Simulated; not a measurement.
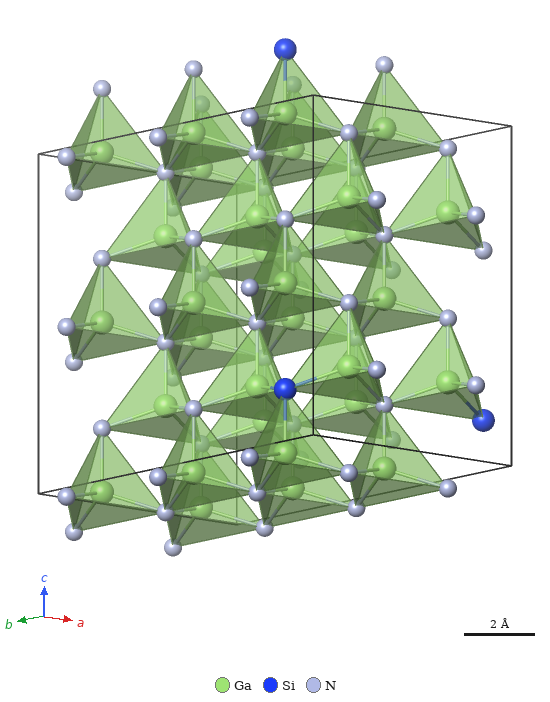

**Figure 1.** The structure as given in the input (polyhedral view of the cell of the calculation, seen at an oblique angle; polyhedra are completed across the faces of the cell).

## Field-gradient calculation of Ga24SiN23 (charge −1) (part 1 of 2)

- system: Ga24SiN23 (defect cell, 48 atoms in the cell, total charge −1)
- method: DFT, LDA, plane waves, PAW, no spin polarisation

The structure derives from an entry of the Crystallography Open Database.

### Input
```yaml
crystal:
  lattice:
    - [6.36, 0.0, 0.0]
    - [-4.77, 8.261882352, 0.0]
    - [0.0, 0.0, 10.332]
  atoms:
    - { symbol: Ga, position: [0.1666666666, 0.2222222222, 0.0] }
    - { symbol: Ga, position: [0.1666666666, 0.2222222222, 0.5] }
    - { symbol: Ga, position: [0.1666666666, 0.5555555556, 0.0] }
    - { symbol: Ga, position: [0.1666666666, 0.5555555556, 0.5] }
    - { symbol: Ga, position: [0.1666666666, 0.8888888889, 0.0] }
    - { symbol: Ga, position: [0.1666666666, 0.8888888889, 0.5] }
    - { symbol: Ga, position: [0.6666666666, 0.2222222222, 0.0] }
    - { symbol: Ga, position: [0.6666666666, 0.2222222222, 0.5] }
    - { symbol: Ga, position: [0.6666666666, 0.5555555556, 0.0] }
    - { symbol: Ga, position: [0.6666666666, 0.5555555556, 0.5] }
    - { symbol: Ga, position: [0.6666666666, 0.8888888889, 0.0] }
    - { symbol: Ga, position: [0.6666666666, 0.8888888889, 0.5] }
    - { symbol: Ga, position: [0.3333333334, 0.1111111111, 0.25] }
    - { symbol: Ga, position: [0.3333333334, 0.1111111111, 0.75] }
    - { symbol: Ga, position: [0.3333333334, 0.4444444444, 0.25] }
    - { symbol: Ga, position: [0.3333333334, 0.4444444444, 0.75] }
    - { symbol: Ga, position: [0.3333333334, 0.7777777778, 0.25] }
    - { symbol: Ga, position: [0.3333333334, 0.7777777778, 0.75] }
    - { symbol: Ga, position: [0.8333333334, 0.1111111111, 0.25] }
    - { symbol: Ga, position: [0.8333333334, 0.1111111111, 0.75] }
    - { symbol: Ga, position: [0.8333333334, 0.4444444444, 0.25] }
    - { symbol: Ga, position: [0.8333333334, 0.4444444444, 0.75] }
    - { symbol: Ga, position: [0.8333333334, 0.7777777778, 0.25] }
    - { symbol: Ga, position: [0.8333333334, 0.7777777778, 0.75] }
    - { symbol: Si, position: [0.1666666666, 0.2222222222, 0.1875] }
    - { symbol: "N", position: [0.1666666666, 0.2222222222, 0.6875] }
    - { symbol: "N", position: [0.1666666666, 0.5555555556, 0.1875] }
    - { symbol: "N", position: [0.1666666666, 0.5555555556, 0.6875] }
    - { symbol: "N", position: [0.1666666666, 0.8888888889, 0.1875] }
    - { symbol: "N", position: [0.1666666666, 0.8888888889, 0.6875] }
    - { symbol: "N", position: [0.6666666666, 0.2222222222, 0.1875] }
    - { symbol: "N", position: [0.6666666666, 0.2222222222, 0.6875] }
    - { symbol: "N", position: [0.6666666666, 0.5555555556, 0.1875] }
    - { symbol: "N", position: [0.6666666666, 0.5555555556, 0.6875] }
    - { symbol: "N", position: [0.6666666666, 0.8888888889, 0.1875] }
    - { symbol: "N", position: [0.6666666666, 0.8888888889, 0.6875] }
    - { symbol: "N", position: [0.3333333334, 0.1111111111, 0.4375] }
    - { symbol: "N", position: [0.3333333334, 0.1111111111, 0.9375] }
    - { symbol: "N", position: [0.3333333334, 0.4444444444, 0.4375] }
    - { symbol: "N", position: [0.3333333334, 0.4444444444, 0.9375] }
    - { symbol: "N", position: [0.3333333334, 0.7777777778, 0.4375] }
    - { symbol: "N", position: [0.3333333334, 0.7777777778, 0.9375] }
    - { symbol: "N", position: [0.8333333334, 0.1111111111, 0.4375] }
    - { symbol: "N", position: [0.8333333334, 0.1111111111, 0.9375] }
    - { symbol: "N", position: [0.8333333334, 0.4444444444, 0.4375] }
    - { symbol: "N", position: [0.8333333334, 0.4444444444, 0.9375] }
    - { symbol: "N", position: [0.8333333334, 0.7777777778, 0.4375] }
    - { symbol: "N", position: [0.8333333334, 0.7777777778, 0.9375] }
total_charge: -1
kpoints:
  mp_grid: { grid: [4, 3, 2] }
scf:
  occupations: { method: cold, width: 0.1 }
hamiltonian:
  xc: lda
  pseudopotentials: { kind: paw }
output:
  forces: true
  stress: true
  populations: true
  efg:
    quadrupole_moments_barn: { Ga: 0.107, "N": 0.02044 }
    contact_densities: true
```

Hardware: 4 threads of Intel Xeon (Sapphire Rapids), 64 GiB of memory available, shared host.

Launch command:
```bash
dft run input.yaml --threads 4 --pin off --max-ram 8192MiB --backend cpu --events-out ev --progress --plain --runs-dir out
```

### Log
```
Engine: dft, x86_64-unknown-linux-gnu
Pseudopotentials: kind: paw
Pseudopotential: Ga, paw, valence charge 13, recommended cutoff 420 eV (normal), Ga.paw
Pseudopotential: Si, paw, valence charge 4, recommended cutoff 420 eV (normal), Si.paw
Pseudopotential: N, paw, valence charge 5, recommended cutoff 420 eV (normal), N.paw
Functional definition: SPW92
  exchange = slater_x
  correlation = pw_c
Crystal: 48 atoms, lattice volume = 542.901 Å³
Basis set: ecut = 420 eV, 10583 PW (Γ)
Bands: 264, of which v1, the nominal top of the filled ones, is band 216 counted from 1 (215 counted from 0)
Symmetry: 1 space group operations
Space group: P1 (ITA 1), of the structure as read, at distance tolerance 8.2e-5 Å
k-points: 14 of 24 (time reversal used)
Non-local potential: Ga, projectors of the file, l = 0: 2, l = 1: 2, l = 2: 3, l = 3: 1
Non-local potential: Si, projectors of the file, l = 0: 2, l = 1: 2, l = 2: 2
Non-local potential: N, projectors of the file, l = 0: 2, l = 1: 2, l = 2: 1
PAW form: soft (Blöchl's): semilocal exchange-correlation on the pseudo side does not see the compensation charge
PAW frozen core: Ga, regenerated for the run's functional, and the local potential with it (the file was generated under x = pbe(κ = 0.804, μ = 0.2195149727645171), c = pbe(β = 0.06672455060314922))
PAW frozen core: Si, regenerated for the run's functional, and the local potential with it (the file was generated under x = pbe(κ = 0.804, μ = 0.2195149727645171), c = pbe(β = 0.06672455060314922))
PAW frozen core: N, regenerated for the run's functional, and the local potential with it (the file was generated under x = pbe(κ = 0.804, μ = 0.2195149727645171), c = pbe(β = 0.06672455060314922))
PAW one-centre angular grid: Ga, 590 points (default); XC on 64 Gauss nodes
PAW one-centre angular grid: Si, 110 points (default); XC on 64 Gauss nodes
PAW one-centre angular grid: N, 110 points (default); XC on 64 Gauss nodes
Initial density: superposition of atomic densities (neutral atoms scaled as one to the charged cell's electrons: chi_scale 0, normalization atom), corrected by the library's trained network
Initial wavefunctions: pseudopotential atomic-orbital guess
Functional: x = slater, c = lda
SCF iter   1: F=—  HF=-98185.738333 eV  |F-HF|=—  |Δ(HF+E_count)|=         —  Δρ=2.05e-2  dr2=1.42e0  ethr=1.77e-3  ⟨swp⟩=5.0  Hψ=12966  notcnv=0  defer=206
preconditioner: auto → Resta (q_TF=auto, 2.626 Å⁻¹)  ε∞=5.1  [insulator: Δε(μ)=0.920 eV  Ē_g=16.323 eV  σ=0.100 eV  W_gap=1.00  n_scr=166 (ndim 8)  ℏωp=33.1 eV  f_vac=0.006  D(μ)=0.00/eV (n_scr^D=0)  ε∞_Penn≈5.1]
SCF iter   2: F=—  HF=-98185.262387 eV  |F-HF|=—  |Δ(HF+E_count)|=   4.76e-1  S|Δr|=   1.96e-8  Δρ=5.80e-3  dr2=1.06e-1  ethr=3.30e-4  ⟨swp⟩=2.0  Hψ=6395  notcnv=0  defer=582
SCF iter   3: F=—  HF=-98185.216699 eV  |F-HF|=—  |Δ(HF+E_count)|=   4.57e-2  S|Δr|=   4.93e-8  Δρ=2.57e-3  dr2=2.32e-2  ethr=2.46e-5  ⟨swp⟩=2.6  Hψ=6380  notcnv=0  defer=582
SCF iter   4: F=—  HF=-98185.211171 eV  |F-HF|=—  |Δ(HF+E_count)|=   5.53e-3  S|Δr|=   8.28e-8  Δρ=6.54e-4  dr2=2.47e-3  ethr=5.37e-6  ⟨swp⟩=2.0  Hψ=5997  notcnv=0  defer=582
SCF iter   5: F=—  HF=-98185.211343 eV  |F-HF|=—  |Δ(HF+E_count)|=   1.72e-4  S|Δr|=   4.99e-8  Δρ=3.44e-4  dr2=4.54e-4  ethr=5.71e-7  ⟨swp⟩=2.0  Hψ=6126  notcnv=0  defer=582
SCF iter   6: F=—  HF=-98185.211406 eV  |F-HF|=—  |Δ(HF+E_count)|=   6.36e-5  S|Δr|=   2.91e-8  Δρ=8.11e-5  dr2=4.13e-5  ethr=1.05e-7  ⟨swp⟩=2.0  Hψ=5798  notcnv=0  defer=582
SCF iter   7: F=—  HF=-98185.211416 eV  |F-HF|=—  |Δ(HF+E_count)|=   1.03e-5  S|Δr|=   1.79e-8  Δρ=3.80e-5  dr2=7.37e-6  ethr=9.56e-9  ⟨swp⟩=2.0  Hψ=6462  notcnv=0  defer=582
SCF iter   8: F=—  HF=-98185.211414 eV  |F-HF|=—  |Δ(HF+E_count)|=   2.48e-6  S|Δr|=  6.51e-10  Δρ=8.25e-6  dr2=4.40e-7  ethr=1.71e-9  ⟨swp⟩=2.0  Hψ=5970  notcnv=0  defer=582
SCF iter   9: F=—  HF=-98185.211414 eV  |F-HF|=—  |Δ(HF+E_count)|=   8.86e-9  S|Δr|=  1.09e-10  Δρ=5.00e-6  dr2=1.34e-7  ethr=2.31e-11  ⟨swp⟩=11.1  Hψ=18861  notcnv=0
SCF iter  10: F=-98185.211414 eV  HF=-98185.211414 eV  |F-HF|=2.33e-10  |Δ(HF+E_count)|=   5.35e-8  S|Δr|=  3.65e-10  Δρ=9.23e-7  dr2=4.86e-9  ethr=2.31e-11  ⟨swp⟩=4.0  Hψ=12418  notcnv=0
SCF 1 converged in 10 iterations: F = -98185.211414 eV  dr2 = 4.86e-9
  greatest PAW one-centre occupation: 0.996 electrons in one spin orbital (limit 2), on the Ga atom at site 15 (counted from 0), in its partial waves of l = 2
```

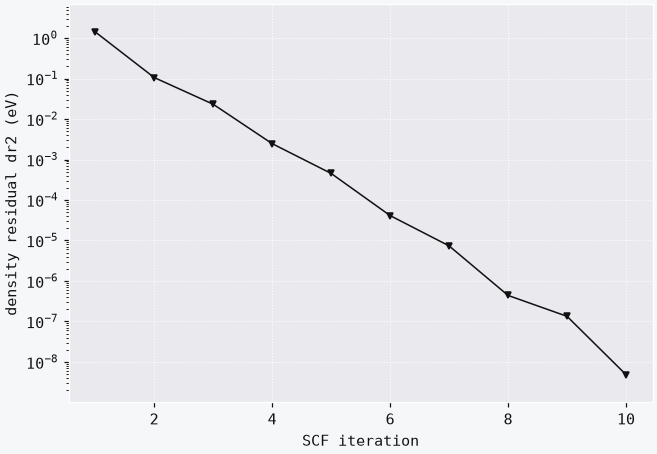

**Figure 2.** Convergence of the self-consistent field: density residual dr2 against the SCF iteration. The residual falls at every step.

```
SCF converged after 10 iterations
Stability not checked: this state was not tested for a lower state beside it, because cold or Methfessel-Paxton smearing, or corrected tetrahedra, fill the levels in a way that the test cannot read (fill_not_monotonic; see scf.lower_state_search)
Free energy (F): -98185.211414 eV
F+E_penalty+E_count: -98185.211414 eV  (lagrangian_ev)
Harris-Foulkes:  -98185.211414 eV  (|F-HF|=2.33e-10)
Internal energy: -98185.211414 eV  (E = F + TS)
E sigma→0 (E₀):  -98185.211414 eV
Fermi energy:    11.476805 eV
Step filling:    the computed levels leave a gap of 0.7761 eV = 7.8 smearing widths at the electron count; against every level under it full and every level over it empty, smearing changes F+E_penalty+E_count by +6.27e-10 meV and its σ→0 estimate by -5.13e-7 meV
--- Per-component energies (eV) ---
  E_band       = -166.463252
  E_kinetic    = 5881.924857
  E_local      = -46603.741112  (includes V_loc(G=0)·N_el)
  E_nonlocal   = 11442.494719
  E_hartree    = 21436.770061
  E_xc         = -3091.224309
  E_vxc        = -3226.621549  (∫ρ·V_xc dr)
  E_paw        = -49193.206011  (= ΣΔE_a)
  E_vpaw       = -10534.059895  (= ΣTr[D̂ρ^β])
  E_aug_tail   = 0.000122  (compensation charges beyond the density's cutoff)
  E_ewald      = -38101.638603
  E_core_change = 43.408861  (= ΣΔE_core)
  E_smearing   = 0.000000  (= −TS)
  E_closure    = -0.000000  (closes the sum)
  E_count      = -0.000000  (occupations off the electron count; not in F)
  E_deformation_potential = -18.435488  (in the stress; not in F)
  Σ components = -98185.211414   (vs F -98185.211414, Δ=0.00e0)
--- Forces (eV/Å), atoms counted from 1 ---
  atom   1  Ga     0.00315449    -0.03331904    -6.81528526
  atom   2  Ga     0.00417266    -0.03737809    -0.48900577
  atom   3  Ga     0.13304344    -0.12354379     0.15242702
  atom   4  Ga     0.14078894    -0.07255628    -0.25642361
  atom   5  Ga    -0.01115645     0.22718028     0.15721715
  atom   6  Ga     0.04057857     0.21381143    -0.25739010
  atom   7  Ga    -0.00278839    -0.15538930     0.25646062
  atom   8  Ga    -0.00379518    -0.22465046    -0.26052907
  atom   9  Ga    -0.13341347    -0.13636659     0.11600072
  atom  10  Ga    -0.14059717    -0.07734826    -0.24759650
  atom  11  Ga     0.01130205     0.22117880     0.11964969
  atom  12  Ga    -0.04045820     0.19624684    -0.24568466
  atom  13  Ga     5.39428113    -2.93680094     1.93282090
  atom  14  Ga     0.09592914    -0.00035446     0.11156833
  atom  15  Ga    -0.03124771     6.10884694     2.02226500
  atom  16  Ga     0.00173052     0.05046531     0.09077863
  atom  17  Ga    -0.07520326    -0.08358069    -0.48873070
  atom  18  Ga     0.00886811     0.01312631    -0.03365485
  atom  19  Ga    -5.39870810    -2.90310175     1.95150069
  atom  20  Ga    -0.09606184    -0.00327849     0.10777835
  atom  21  Ga     0.03366090    -0.24733352    -0.38666317
  atom  22  Ga    -0.00182258    -0.05281484    -0.04781403
  atom  23  Ga     0.07424277     0.08512740    -0.39838075
  atom  24  Ga    -0.00891563    -0.00509980    -0.05117503
  atom  25  Si     0.00714047    -0.03875693     0.44502158
  atom  26  N     -0.00169443     0.01005337     0.11477833
  atom  27  N     -0.39523818     0.72449036     0.14338425
  atom  28  N     -0.08600947     0.04320224     0.11761358
  atom  29  N      0.48516339    -0.67206711     0.14360633
  atom  30  N     -0.02959856    -0.11929258     0.11640317
  atom  31  N     -0.00065464    -0.09940852     0.15806214
  atom  32  N      0.00158600     0.13922145     0.10822455
  atom  33  N      0.38851165     0.85124068     0.14345639
  atom  34  N      0.08604169     0.04104937     0.11899318
  atom  35  N     -0.47881294    -0.80777536     0.14612679
  atom  36  N      0.02958344    -0.11538098     0.11708009
  atom  37  N      0.46063575    -0.30258913     1.03474641
  atom  38  N      0.38770684    -0.27433113    -0.90632499
  atom  39  N      0.00216333     0.60678784     1.00863845
  atom  40  N      0.00410893     0.53215575    -0.88289712
  atom  41  N     -0.01009550    -0.03192868     0.27378055
  atom  42  N     -0.01098354    -0.03370632    -0.04598630
  atom  43  N     -0.46149040    -0.30841555     1.02540958
  atom  44  N     -0.38807630    -0.28176936    -0.89846247
  atom  45  N     -0.00382892     0.09100011     0.27170937
  atom  46  N     -0.00428583     0.08159527    -0.03032655
  atom  47  N      0.00978228    -0.03579546     0.25817985
  atom  48  N      0.01076163    -0.02264340    -0.02132553
  max |Σ_I F_I| component: 2.53e-5 eV/Å
--- Stress (GPa, compression-positive) ---
        2.047706      -0.004678      -0.001694
       -0.004678       1.978212       0.011198
       -0.001694       0.011198       4.737069
  P = ⅓ Tr σ = 2.9210 GPa (29.210 kbar)
--- PAW observables at the nuclei: V_zz in 10²¹ V/m², potentials from the cell's mean, atoms counted from 1 ---
  atom   1  Ga V_zz =   -13.244883   η = 0.0104   by run symmetry: allowed   C_q = -34.2678 MHz
            electrostatic potential = -4135.130089 V   contact ρ = 186467.551797 e/Å³
  atom   2  Ga V_zz =    +0.185603   η = 0.4183   by run symmetry: allowed   C_q = +0.4802 MHz
            electrostatic potential = -4134.777412 V   contact ρ = 186450.700634 e/Å³
  atom   3  Ga V_zz =    -0.772276   η = 0.4886   by run symmetry: allowed   C_q = -1.9981 MHz
            electrostatic potential = -4134.751443 V   contact ρ = 186450.513133 e/Å³
  atom   4  Ga V_zz =    -0.502262   η = 0.3723   by run symmetry: allowed   C_q = -1.2995 MHz
            electrostatic potential = -4134.696874 V   contact ρ = 186450.687303 e/Å³
  atom   5  Ga V_zz =    -0.828051   η = 0.5636   by run symmetry: allowed   C_q = -2.1424 MHz
            electrostatic potential = -4134.753015 V   contact ρ = 186450.496393 e/Å³
  atom   6  Ga V_zz =    -0.568978   η = 0.3827   by run symmetry: allowed   C_q = -1.4721 MHz
            electrostatic potential = -4134.696270 V   contact ρ = 186450.663669 e/Å³
  atom   7  Ga V_zz =    -1.028586   η = 0.5173   by run symmetry: allowed   C_q = -2.6612 MHz
            electrostatic potential = -4134.847378 V   contact ρ = 186450.453834 e/Å³
  atom   8  Ga V_zz =    -0.407282   η = 0.6776   by run symmetry: allowed   C_q = -1.0537 MHz
            electrostatic potential = -4134.781451 V   contact ρ = 186450.666126 e/Å³
  atom   9  Ga V_zz =    -0.715854   η = 0.5597   by run symmetry: allowed   C_q = -1.8521 MHz
            electrostatic potential = -4134.738805 V   contact ρ = 186450.503508 e/Å³
  atom  10  Ga V_zz =    -0.500794   η = 0.3754   by run symmetry: allowed   C_q = -1.2957 MHz
            electrostatic potential = -4134.695449 V   contact ρ = 186450.690290 e/Å³
  atom  11  Ga V_zz =    -0.783446   η = 0.6314   by run symmetry: allowed   C_q = -2.0270 MHz
            electrostatic potential = -4134.740386 V   contact ρ = 186450.476108 e/Å³
  atom  12  Ga V_zz =    -0.572427   η = 0.4315   by run symmetry: allowed   C_q = -1.4810 MHz
            electrostatic potential = -4134.695110 V   contact ρ = 186450.652342 e/Å³
  atom  13  Ga V_zz =   -12.445998   η = 0.1007   by run symmetry: allowed   C_q = -32.2009 MHz
            electrostatic potential = -4135.312812 V   contact ρ = 186467.207344 e/Å³
  atom  14  Ga V_zz =    -1.325676   η = 0.1276   by run symmetry: allowed   C_q = -3.4299 MHz
            electrostatic potential = -4134.698783 V   contact ρ = 186450.899041 e/Å³
  atom  15  Ga V_zz =   -12.623518   η = 0.0255   by run symmetry: allowed   C_q = -32.6602 MHz
            electrostatic potential = -4135.220608 V   contact ρ = 186467.337081 e/Å³
  atom  16  Ga V_zz =    -1.290068   η = 0.1104   by run symmetry: allowed   C_q = -3.3377 MHz
            electrostatic potential = -4134.673151 V   contact ρ = 186450.895692 e/Å³
  atom  17  Ga V_zz =    -0.765608   η = 0.9992   by run symmetry: allowed   C_q = -1.9808 MHz
            electrostatic potential = -4134.960931 V   contact ρ = 186451.456696 e/Å³
  atom  18  Ga V_zz =    -0.487850   η = 0.1171   by run symmetry: allowed   C_q = -1.2622 MHz
            electrostatic potential = -4134.588240 V   contact ρ = 186450.589608 e/Å³
  atom  19  Ga V_zz =   -12.447312   η = 0.1095   by run symmetry: allowed   C_q = -32.2043 MHz
            electrostatic potential = -4135.296970 V   contact ρ = 186467.221665 e/Å³
  atom  20  Ga V_zz =    -1.312965   η = 0.1229   by run symmetry: allowed   C_q = -3.3970 MHz
            electrostatic potential = -4134.698228 V   contact ρ = 186450.898213 e/Å³
  atom  21  Ga V_zz =    -0.511838   η = 0.8878   by run symmetry: allowed   C_q = -1.3243 MHz
            electrostatic potential = -4134.905133 V   contact ρ = 186450.594361 e/Å³
  atom  22  Ga V_zz =    -0.472779   η = 0.4514   by run symmetry: allowed   C_q = -1.2232 MHz
            electrostatic potential = -4134.609225 V   contact ρ = 186450.638816 e/Å³
  atom  23  Ga V_zz =    +0.522924   η = 0.8390   by run symmetry: allowed   C_q = +1.3529 MHz
            electrostatic potential = -4134.886466 V   contact ρ = 186450.957886 e/Å³
  atom  24  Ga V_zz =    -0.444172   η = 0.1490   by run symmetry: allowed   C_q = -1.1492 MHz
            electrostatic potential = -4134.586975 V   contact ρ = 186450.622731 e/Å³
  atom  25  Si V_zz =    -0.497269   η = 0.8221   by run symmetry: allowed
            electrostatic potential = -1368.785351 V   contact ρ = 12690.935552 e/Å³
  atom  26  N  V_zz =    -0.125280   η = 0.4554   by run symmetry: allowed   C_q = -0.0619 MHz
            electrostatic potential = -517.966733 V   contact ρ = 1390.241024 e/Å³
  atom  27  N  V_zz =    -1.101428   η = 0.4322   by run symmetry: allowed   C_q = -0.5444 MHz
            electrostatic potential = -518.389477 V   contact ρ = 1390.419300 e/Å³
  atom  28  N  V_zz =    +0.113288   η = 0.8898   by run symmetry: allowed   C_q = +0.0560 MHz
            electrostatic potential = -517.945865 V   contact ρ = 1390.261993 e/Å³
  atom  29  N  V_zz =    -1.105068   η = 0.4585   by run symmetry: allowed   C_q = -0.5462 MHz
            electrostatic potential = -518.396816 V   contact ρ = 1390.411322 e/Å³
  atom  30  N  V_zz =    +0.140941   η = 0.7478   by run symmetry: allowed   C_q = +0.0697 MHz
            electrostatic potential = -517.944371 V   contact ρ = 1390.260132 e/Å³
  atom  31  N  V_zz =    -2.079652   η = 0.1057   by run symmetry: allowed   C_q = -1.0278 MHz
            electrostatic potential = -518.627163 V   contact ρ = 1390.432349 e/Å³
  atom  32  N  V_zz =    -0.198991   η = 0.5927   by run symmetry: allowed   C_q = -0.0983 MHz
            electrostatic potential = -518.011662 V   contact ρ = 1390.278405 e/Å³
  atom  33  N  V_zz =    -0.977159   η = 0.4276   by run symmetry: allowed   C_q = -0.4829 MHz
            electrostatic potential = -518.332568 V   contact ρ = 1390.404702 e/Å³
```
